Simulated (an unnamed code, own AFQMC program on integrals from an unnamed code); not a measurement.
# SiGeH (doublet): quantum Monte Carlo beside coupled cluster at distance Si1–Ge2 = 7.401 Å, cc-pVDZ, part 2 of 2

unnamed code, Gaussian basis, and an in-house AFQMC program on its integrals; all values are calculated; cc-pVDZ, frozen cores.

### Step 10. Phaseless AFQMC, CISD trial on UHF

It reads the integrals that the CCSD(T) run on this determinant wrote.

Launch:

```sh
$ afqmc ham --method phaseless --trial cisd --walkers 60 --populations 1 --least-time 40 --time-step 0.005 --steps-per-block 50 --equilibration-blocks 40 --max-blocks 300 --target-error 0.00072 --factor-cut 1e-05 --start spin_pure --seed 4547 --release-times 0.24,0.51,0.99,1.62,2.4 --release-step 0.03 --release-every 4 --taylor-order 6
```

Output:

```text
orbitals 31  electrons 5 4  factors 183 of 560
reference energy -2364.72064690 Eh
CCSD correlation -0.14533579 Eh in 9 cycles, weight of the determinant in the CISD state 0.8794
energy of the start -2364.865560 Eh
 block  time / (1/Eh)  mean weight  energy / Eh
     1     0.250  1.0021  -2364.863883
     2     0.500  0.9993  -2364.863682
     3     0.750  1.0011  -2364.863977
     4     1.000  0.9997  -2364.864754
     5     1.250  1.0003  -2364.864921
     6     1.500  0.9987  -2364.864138
     7     1.750  0.9995  -2364.865501
     8     2.000  1.0004  -2364.866128
     9     2.250  1.0003  -2364.869003
    10     2.500  0.9989  -2364.869313
    11     2.750  1.0002  -2364.869337
    16     4.000  0.9999  -2364.868244
    21     5.250  1.0000  -2364.870130
    26     6.500  1.0001  -2364.872573
    31     7.750  1.0004  -2364.868554
    36     9.000  1.0015  -2364.868832
    41    10.250  1.0000  -2364.868784
    46    11.500  0.9981  -2364.867487
    51    12.750  1.0004  -2364.867108
    56    14.000  1.0011  -2364.871655
    61    15.250  1.0023  -2364.868220
    66    16.500  1.0011  -2364.868609
    71    17.750  1.0012  -2364.866748
    76    19.000  1.0022  -2364.866751
    81    20.250  0.9995  -2364.866825
    86    21.500  1.0022  -2364.867636
    91    22.750  1.0018  -2364.867788
    96    24.000  0.9970  -2364.867108
   101    25.250  1.0012  -2364.865889
   106    26.500  0.9997  -2364.865796
   111    27.750  1.0017  -2364.870492
   116    29.000  0.9977  -2364.869178
   121    30.250  0.9998  -2364.867521
   126    31.500  1.0007  -2364.866961
   131    32.750  0.9988  -2364.866691
   136    34.000  1.0003  -2364.869190
   141    35.250  0.9986  -2364.866776
   146    36.500  1.0006  -2364.867640
   151    37.750  1.0016  -2364.869889
   156    39.000  1.0017  -2364.870883
   161    40.250  0.9986  -2364.870735
   166    41.500  1.0011  -2364.869858
   171    42.750  0.9989  -2364.870450
   176    44.000  1.0001  -2364.868658
   181    45.250  1.0004  -2364.873635
   186    46.500  1.0005  -2364.869035
   191    47.750  1.0005  -2364.870084
   196    49.000  1.0001  -2364.868301
blocks merged  error / Eh  count
     1  0.000159  160
     2  0.000209  80
     4  0.000250  40
     8  0.000303  20
    16  0.000348  10
released: time / (1/Eh)  energy / Eh  error  mean overlap
  0.24  -2364.868719  0.000295  0.9856
  0.51  -2364.868698  0.000333  0.9853
  0.99  -2364.868909  0.000256  0.9819
  1.62  -2364.869283  0.000415  0.9727
  2.40  -2364.868850  0.000324  1.0009
energy -2364.868522 +/- 0.000303 Eh
```

Energy -64351.3508 ± 0.0082 eV. Caveats: constraint bias not in the error.

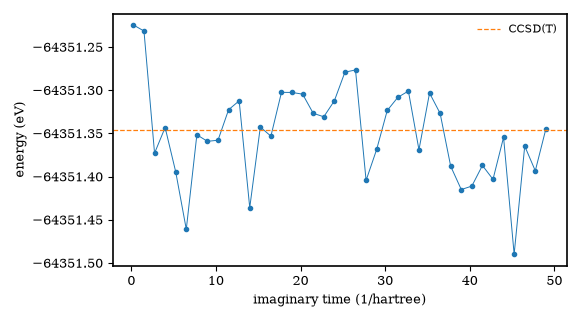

Block energies along the walk.

### Step 11. Phaseless AFQMC, first-order trial on UHF (settings varied)

It reads the integrals that the CCSD(T) run on this determinant wrote.

Launch:

```sh
$ afqmc ham --method phaseless --trial mp1 --walkers 20 --populations 1 --least-time 40 --time-step 0.005 --steps-per-block 25 --equilibration-blocks 48 --max-blocks 160 --target-error 0.00144 --factor-cut 1e-05 --start spin_pure --seed 2928 --taylor-order 4
```

Output:

```text
orbitals 31  electrons 5 4  factors 183 of 560
reference energy -2364.72064690 Eh
CCSD correlation -0.14533579 Eh in 9 cycles, weight of the determinant in the CISD state 0.8794
energy of the start -2364.827162 Eh
 block  time / (1/Eh)  mean weight  energy / Eh
     1     0.125  1.0008  -2364.831535
     2     0.250  1.0001  -2364.838011
     3     0.375  0.9974  -2364.842990
     4     0.500  1.0017  -2364.847755
     5     0.625  0.9981  -2364.847520
     6     0.750  1.0004  -2364.849124
     7     0.875  0.9991  -2364.849970
     8     1.000  1.0002  -2364.850809
     9     1.125  1.0001  -2364.851794
    10     1.250  1.0028  -2364.852233
    11     1.375  1.0004  -2364.852497
    16     2.000  0.9987  -2364.857090
    21     2.625  0.9993  -2364.864951
    26     3.250  0.9999  -2364.867846
    31     3.875  0.9981  -2364.866616
    36     4.500  1.0019  -2364.868588
    41     5.125  1.0009  -2364.863908
    46     5.750  1.0003  -2364.864307
    51     6.375  0.9961  -2364.867927
    56     7.000  1.0012  -2364.862778
    61     7.625  0.9992  -2364.858954
    66     8.250  1.0017  -2364.867932
    71     8.875  1.0000  -2364.862288
    76     9.500  0.9988  -2364.865870
    81    10.125  0.9995  -2364.871485
    86    10.750  1.0018  -2364.866988
    91    11.375  1.0018  -2364.868500
    96    12.000  1.0014  -2364.866024
   101    12.625  0.9990  -2364.864542
   106    13.250  1.0014  -2364.870766
   111    13.875  0.9979  -2364.880615
   116    14.500  0.9995  -2364.888713
   121    15.125  0.9997  -2364.890021
   126    15.750  1.0016  -2364.889298
   131    16.375  0.9996  -2364.896440
   136    17.000  1.0004  -2364.891038
   141    17.625  0.9997  -2364.889349
   146    18.250  0.9985  -2364.879876
   151    18.875  0.9989  -2364.872241
   156    19.500  0.9996  -2364.870637
   161    20.125  0.9999  -2364.856971
   166    20.750  0.9988  -2364.863799
   171    21.375  0.9993  -2364.877626
   176    22.000  1.0005  -2364.864142
   181    22.625  1.0000  -2364.860387
   186    23.250  0.9976  -2364.869185
   191    23.875  0.9984  -2364.868631
   196    24.500  0.9997  -2364.858139
   201    25.125  0.9981  -2364.863794
   206    25.750  1.0017  -2364.866700
blocks merged  error / Eh  count
     1  0.000983  160
     2  0.001370  80
     4  0.001851  40
     8  0.002564  20
    16  0.003484  10
energy -2364.871417 +/- 0.002564 Eh
```

Energy -64351.4296 ± 0.0698 eV. The run doesn't count as converged. Caveats: constraint bias not in the error; error not settled; error above the target. The error still grows with block length (0.0504 to 0.0948 eV), so the bar may be too small.

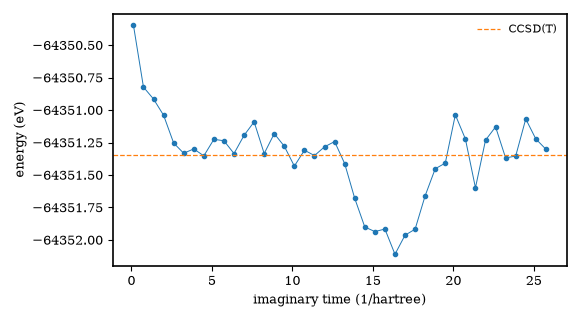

Block energies along the walk.

### Step 12. Free-projection AFQMC, CISD trial on UHF (settings varied)

It reads the integrals that the CCSD(T) run on this determinant wrote.

Launch:

```sh
$ afqmc ham --method free --trial cisd --walkers 100 --time-step 0.08 --max-blocks 30 --target-error 0.00144 --factor-cut 0.001 --seed 4710 --times 0.0,0.16,0.4,0.8,1.2 --taylor-order 8
```

Output:

```text
orbitals 31  electrons 5 4  factors 130 of 560
reference energy -2364.72064690 Eh
CCSD correlation -0.14531253 Eh in 9 cycles, weight of the determinant in the CISD state 0.8794
repeat  energy at the last time / Eh  error
    10  -2364.868715  0.000257
    20  -2364.868769  0.000168
    30  -2364.868807  0.000138
time / (1/Eh)  energy / Eh  error  mean overlap
  0.00  -2364.866192  0.000127  1.1396
  0.16  -2364.866974  0.000122  1.1384
  0.40  -2364.867788  0.000130  1.1388
  0.80  -2364.868749  0.000119  1.1230
  1.20  -2364.868807  0.000138  1.1352
energy -2364.868807 +/- 0.000138 Eh
```

Hardware: 1 thread of Arm Neoverse V2, shared host.

Energy -64351.3585 ± 0.0038 eV. Caveats: remainder of the start not in the error; start is not spin pure.

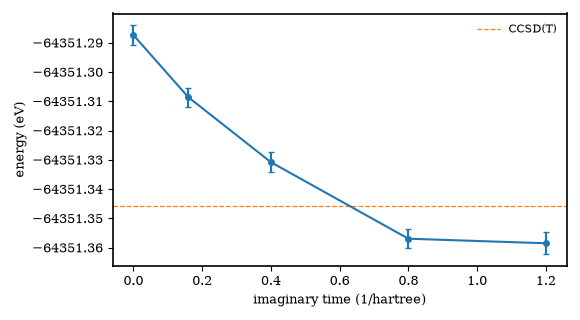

Energy against projection time, with error bars.

### Step 13. CCSDT(Q) on ROHF

File in.yaml:

```yaml
crystal:
  periodic: [false, false, false]
  atoms:
    - {symbol: Si, position_ang: [0.000000, 0.000000, 1.968530]}
    - {symbol: Ge, position_ang: [0.000000, 0.000000, -5.432470]}
    - {symbol: H, position_ang: [0.000000, 0.000000, 3.463940]}
basis:
  gaussian: {orbitals: cc-pVDZ}
magnetization: {spin_polarized: false, initial_magnetization: 1}
correlation: {method: ccsdt_q, electrons: outside_noble_gas}
```

Launch:

```sh
$ dft run in.yaml --threads 1 --pin off --events-out ev --progress --plain --max-ram 1382MiB
```

Output, cut to the lines that bear on the results:

```text
Functional definition: HF
  name "HF"
  cite "Fock, Z. Phys. 61, 126 (1930) doi:10.1007/BF01340294"
  parent pbe
[...]
893 factors; integrals over basis functions are off by at most 2.2e-7 eV
[...]
mean field -64345.53079339 eV, -2364.6546416900 hartree, gradient 1.0e-6 eV, S^2 0.750000; 16 other end points of the search recorded, 0 dependent functions left out
[...]
determinant -64345.53079339 eV, -2364.6546416900 hartree, with singles and doubles -64350.15208931 eV, -2364.8244711824 hartree
determinant -64345.52867990 eV, -2364.6545640205 hartree, with singles and doubles -64350.15077186 eV, -2364.8244227670 hartree
determinant -64345.52088372 eV, -2364.6542775163 hartree, with singles and doubles -64350.14692968 eV, -2364.8242815695 hartree
determinant -64343.19420935 eV, -2364.5687738103 hartree, with singles and doubles -64349.83685025 eV, -2364.8128863608 hartree
[...]
determinant -64343.02098253 eV, -2364.5624078419 hartree, with singles and doubles -64349.81538693 eV, -2364.8120975984 hartree
determinant -64343.02098253 eV, -2364.5624078419 hartree, with singles and doubles -64351.26666411 eV, -2364.8654310508 hartree
unrestricted determinant -64347.32689766 eV, -2364.7206473044 hartree, S^2 1.7750
19 core orbitals not correlated: weight in the atoms' cores, before any rotation towards them, 1.000 or more for the frozen orbitals, at most 0.000 for the correlated occupied ones
reference -64343.19420935 eV, -2364.5687738103 hartree; 5, 4 occupied and 26, 27 virtual orbitals, 893 factors
second order -6.83127206 eV of doubles, -0.07052648 eV of singles
cycle   1  -8.07205568 eV  change   -2.8e-7 eV  update   3.4e-2
[...]
cycle  19  -8.16393288 eV  change    3.5e-8 eV  update   2.0e-7
perturbative correction -0.00711211 eV, -0.0002613652 hartree
WARN: the results are in doubt because among natural orbitals the method converges to other amplitudes
Total energy: -64351.36525435 eV, -2364.8690541752 hartree
In doubt: among natural orbitals the method converges to other amplitudes
```

Wall time 45 s (1 thread of Arm Neoverse V2, shared host); peak memory 0.41 GiB.

From the report: correlation -8.1710 eV; T1 0.336; largest double amplitude 0.12. Mind the lines of doubt at the end of the log.

### Step 14. Phaseless AFQMC, CISD trial on ROHF

It reads the integrals that the CCSD(T) run on this determinant wrote.

Launch:

```sh
$ afqmc ham --method phaseless --trial cisd --walkers 60 --populations 1 --least-time 40 --time-step 0.005 --steps-per-block 50 --equilibration-blocks 40 --max-blocks 300 --target-error 0.00072 --factor-cut 1e-05 --start spin_pure --seed 4547 --release-times 0.24,0.51,0.99,1.62,2.4 --release-step 0.03 --release-every 4 --taylor-order 6
```

Output:

```text
orbitals 31  electrons 5 4  factors 183 of 560
reference energy -2364.56877351 Eh
CCSD correlation -0.26932900 Eh in 39 cycles, weight of the determinant in the CISD state 0.4418
energy of the start -2364.838093 Eh
 block  time / (1/Eh)  mean weight  energy / Eh
     1     0.250  1.0020  -2364.832355
     2     0.500  0.9994  -2364.831180
     3     0.750  1.0010  -2364.831165
     4     1.000  0.9998  -2364.833598
     5     1.250  1.0005  -2364.833601
     6     1.500  0.9988  -2364.831607
     7     1.750  0.9994  -2364.831934
     8     2.000  1.0005  -2364.835701
     9     2.250  1.0003  -2364.844020
    10     2.500  0.9986  -2364.845991
    17     4.250  0.9996  -2364.860710
    25     6.250  1.0003  -2364.865087
    33     8.250  1.0007  -2364.861998
    41    10.250  1.0006  -2364.859738
    49    12.250  1.0007  -2364.849516
    57    14.250  1.0008  -2364.870413
    65    16.250  0.9989  -2364.878816
    73    18.250  0.9992  -2364.850957
    81    20.250  0.9991  -2364.849406
    89    22.250  0.9994  -2364.866180
    97    24.250  1.0003  -2364.849290
   105    26.250  0.9988  -2364.838530
   113    28.250  1.0005  -2364.846637
   121    30.250  0.9999  -2364.860973
   129    32.250  1.0023  -2364.851513
   137    34.250  0.9994  -2364.856944
   145    36.250  0.9991  -2364.852893
   153    38.250  0.9997  -2364.855749
   161    40.250  0.9982  -2364.861707
   169    42.250  1.0012  -2364.851172
   177    44.250  1.0004  -2364.867323
   185    46.250  1.0014  -2364.851226
   193    48.250  0.9996  -2364.847113
   201    50.250  0.9994  -2364.875502
   209    52.250  0.9987  -2364.900080
   217    54.250  0.9981  -2364.856179
   225    56.250  1.0012  -2364.837960
   233    58.250  0.9961  -2364.850380
   241    60.250  1.0006  -2364.840703
   249    62.250  0.9986  -2364.852887
   257    64.250  1.0004  -2364.848362
   265    66.250  1.0013  -2364.840076
   273    68.250  1.0007  -2364.854807
   281    70.250  0.9989  -2364.846582
   289    72.250  0.9993  -2364.834193
   297    74.250  1.0001  -2364.839400
   305    76.250  0.9994  -2364.838680
   313    78.250  1.0000  -2364.845137
   321    80.250  0.9992  -2364.849119
   329    82.250  0.9986  -2364.862162
   337    84.250  1.0006  -2364.876515
blocks merged  error / Eh  count
     1  0.000915  300
     2  0.001178  150
     4  0.001523  75
     8  0.001896  37
    16  0.002577  18
    32  0.003359  9
released: time / (1/Eh)  energy / Eh  error  mean overlap
  0.24  -2364.861337  0.002815  0.9974
  0.51  -2364.862442  0.002115  0.9940
  0.99  -2364.863526  0.002088  1.0017
  1.62  -2364.863025  0.002189  1.0016
  2.40  -2364.859599  0.002171  1.0190
energy -2364.858209 +/- 0.002577 Eh
```

Energy -64351.0701 ± 0.0701 eV. The run doesn't count as converged. Caveats: constraint bias not in the error; error not settled; error above the target; amplitudes from another CCSD root; no end. The error still grows with block length (0.0516 to 0.0914 eV), so the bar may be too small.

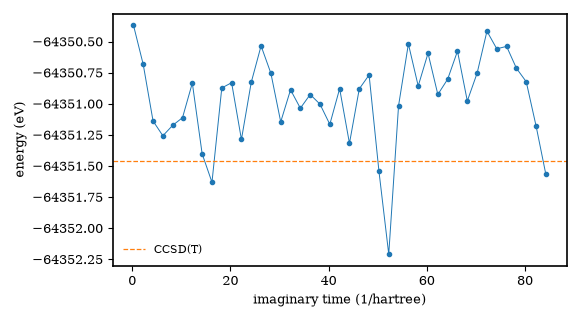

Block energies along the walk.

### Step 15. Free-projection AFQMC, CISD trial on ROHF (settings varied)

It reads the integrals that the CCSD(T) run on this determinant wrote.

Launch:

```sh
$ afqmc ham --method free --trial cisd --walkers 100 --time-step 0.08 --max-blocks 30 --target-error 0.00144 --factor-cut 0.001 --seed 4710 --times 0.0,0.16,0.4,0.8,1.2 --taylor-order 8
```

Output:

```text
orbitals 31  electrons 5 4  factors 130 of 560
reference energy -2364.56877351 Eh
CCSD correlation -0.26924755 Eh in 43 cycles, weight of the determinant in the CISD state 0.4421
repeat  energy at the last time / Eh  error
    10  -2364.859831  0.001400
    20  -2364.859281  0.000959
    30  -2364.859553  0.001017
time / (1/Eh)  energy / Eh  error  mean overlap
  0.00  -2364.838671  0.000789  2.2945
  0.16  -2364.843184  0.000762  2.3022
  0.40  -2364.848772  0.000754  2.3001
  0.80  -2364.855548  0.000703  2.2970
  1.20  -2364.859553  0.001017  2.2986
energy -2364.859553 +/- 0.001017 Eh
```

Energy -64351.1067 ± 0.0277 eV. The run doesn't count as converged. Caveats: remainder of the start not in the error; start not forgotten; amplitudes from another CCSD root; no end.

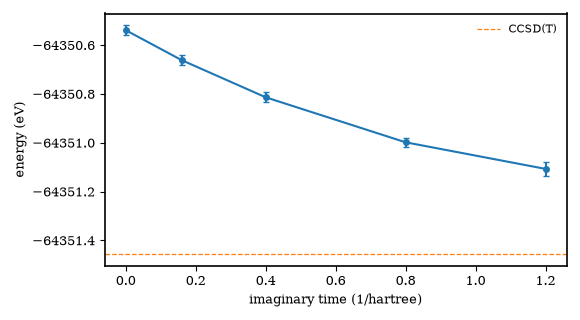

Energy against projection time, with error bars.

### Step 16. AFQMC on the ladder

On the UHF determinant, counted from CCSDT(Q) (a yardstick, not exact):

| level | energy (eV) | from CCSDT(Q) (kcal/mol) | statistical error (kcal/mol) |
| --- | --- | --- | --- |
| HF | -64347.3269 | +93.22 |  |
| MP2 | -64350.1827 | +27.37 |  |
| CCSD | -64351.2817 | +2.02 |  |
| CCSD(T) | -64351.3458 | +0.55 |  |
| CCSDT(Q) | -64351.3695 | 0.00 |  |
| Phaseless AFQMC, CISD trial, step 0.005, 60 walkers | -64351.3508 | +0.43 | 0.19 |
| Free-projection AFQMC, CISD trial, step 0.08, 100 walkers | -64351.3585 | +0.25 | 0.09 |

The functionals' totals stand on their own zeros and serve differences with other points: PBE -64393.082 eV; r2SCAN -64404.534 eV; PBE0 -64395.353 eV; B3LYP -64407.788 eV; wB97M-V -64402.232 eV; B2PLYP -64391.228 eV.

### Step 17. Outcome

The summary covers parts 1 to 2.

| quantity | value |
| --- | --- |
| CCSD(T) on UHF from CCSDT(Q) | +0.55 kcal/mol |
| Phaseless AFQMC, CISD trial on UHF from CCSDT(Q) | +0.43 ± 0.19 kcal/mol |

What this shows: On UHF the phaseless walk with the CISD trial lies +0.43 kcal/mol from CCSDT(Q), within three error bars. Error bars are statistical and leave out the constraint, the time step and what remains of the start.
